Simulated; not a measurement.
# Y4MnI3: what a guessed cell relaxes into

Aim: relax a trial structure of Y4MnI3 and see where it ends.

Program: an electronic-structure code. Level of theory: DFT PBE, scalar-relativistic, plane waves, PAW. These are calculated values, not measurements.

2 further runs of the same task are left out: 1 that didn't finish, 1 set aside as unsound or not needed.

## (1) The system as given

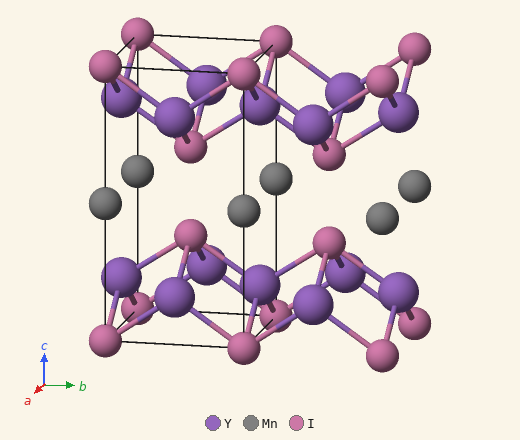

The starting structure, seen slightly off an axis (yttrium purple, manganese grey, iodine pink). 1×2×1 cells are drawn. Atoms on the faces are drawn again on the opposite ones.

Coordinates:

```
CELL_PARAMETERS angstrom
4.97942 0.00000 0.00000
0.00000 4.97942 0.00000
0.00000 0.00000 9.87704
ATOMIC_POSITIONS crystal
Y 0.00000 0.50000 0.17214
Y 0.00000 0.50000 0.82786
Y 0.50000 0.00000 0.17214
Y 0.50000 0.00000 0.82786
Mn 0.00000 0.00000 0.50000
I 0.50000 0.50000 0.33867
I 0.50000 0.50000 0.66133
I 0.00000 0.00000 0.00000
```

Recipe of the guess: species swapped into a database cell of SrGa4Au3 (P4/mmm, No. 123), with Mn on the Sr sites, Y on the Ga sites and I on the Au sites. Its size is a rough estimate.

## (2) The guess as it stands, on a coarse mesh

The input, input.yaml:

```yaml
crystal:
  lattice:
    - [4.97942088, 0.0, 0.0]
    - [0.0, 4.97942088, 0.0]
    - [0.0, 0.0, 9.87704117]
  atoms:
    - { symbol: "Y", position: [0.0, 0.5, 0.17213669] }
    - { symbol: "Y", position: [0.0, 0.5, 0.82786331] }
    - { symbol: "Y", position: [0.5, 0.0, 0.17213669] }
    - { symbol: "Y", position: [0.5, 0.0, 0.82786331] }
    - { symbol: Mn, position: [0.0, 0.0, 0.5], spin: 4.0 }
    - { symbol: I, position: [0.5, 0.5, 0.33867344] }
    - { symbol: I, position: [0.5, 0.5, 0.66132656] }
    - { symbol: I, position: [0.0, 0.0, 0.0] }
basis:
  ecutwfc: 420
kpoints:
  mp_grid: { grid: [4, 4, 2] }
hamiltonian:
  xc: pbe
scf:
  occupations: { method: gaussian, width: 0.1 }
  lower_state_search: "off"
output:
  forces: true
  stress: true
  eigenvalues: true
  populations: true
magnetization:
  spin_polarized: true
```

The run is started by

```bash
dft run input.yaml --threads 1 --pin off --max-ram 2560MiB --backend cpu --events-out ev --progress --plain --runs-dir out
```

Output, cut to the lines that bear on the results:

```text
Warning: RAYON_NUM_THREADS=1 ignored (pool sized by the plan → 1); use --threads N
[...]
Pseudopotentials: kind: paw
Pseudopotential: Y, paw, valence charge 11, recommended cutoff 420 eV (normal), Y.paw
Pseudopotential: Mn, paw, valence charge 15, recommended cutoff 420 eV (normal), Mn.paw
Pseudopotential: I, paw, valence charge 17, recommended cutoff 420 eV (normal), I.paw
Functional definition: PBE
[...]
Crystal: 8 atoms, lattice volume = 244.898 Å³
Basis set: ecut = 420 eV, 4813 PW (Γ), exchange–correlation on 72×72×144 points (8 copies of the dense FFT grid, shifted against one another)
Bands: 69, of which v1, the nominal top of the filled ones, is band 55 counted from 1 (54 counted from 0)
Symmetry: 16 space group operations
[...]
  atom   6  I     -0.00000000     0.00000000    -0.29179920
  atom   7  I      0.00000000     0.00000000     0.29179920
  atom   8  I     -0.00000000    -0.00000000     0.00000000
[...]
--- Stress (GPa, compression-positive) ---
        4.138231      -0.000000       0.000000
       -0.000000       4.138231       0.000000
        0.000000       0.000000       3.990326
  P = ⅓ Tr σ = 4.0889 GPa (40.889 kbar)
--- Band table (eV; the first three rows and the last of 24) ---
[...]
--- Löwdin populations: 8 sites ---
  site symbol       q [e]    m [muB]
     0      Y     11.1213    -0.4976
     1      Y     11.1213    -0.4976
     2      Y     11.1213    -0.4976
     3      Y     11.1213    -0.4976
     4     Mn     14.6106     4.7603
     5      I     16.8244    -0.0009
     6      I     16.8244    -0.0009
     7      I     16.4451    -0.0108
  spilling = 0.007366 (of n_electrons = 110.000000)
```

Run time: 38 s. Hardware: 1 thread of Intel Xeon 6975P-C (Granite Rapids), shared host; peak memory 0.81 GiB.

Site by site:

```
atom  moment in the atom's sphere (μB)  Löwdin electrons
  Y1                             -0.22             11.12
  Y2                             -0.22             11.12
  Y3                             -0.22             11.12
  Y4                             -0.22             11.12
 Mn5                              4.67             14.61
  I6                             -0.01             16.82
  I7                             -0.01             16.82
  I8                             -0.05             16.45
```

The Löwdin counts miss 0.81 of the 110 electrons, which the atomic orbitals do not span, so they are no charges.

The probe gives pressure 4.1 GPa, largest force 0.50 eV/Å, gap on this mesh none (metal). A guess like this is first relaxed loosely on the coarse mesh.

[end of part 1 of 3]
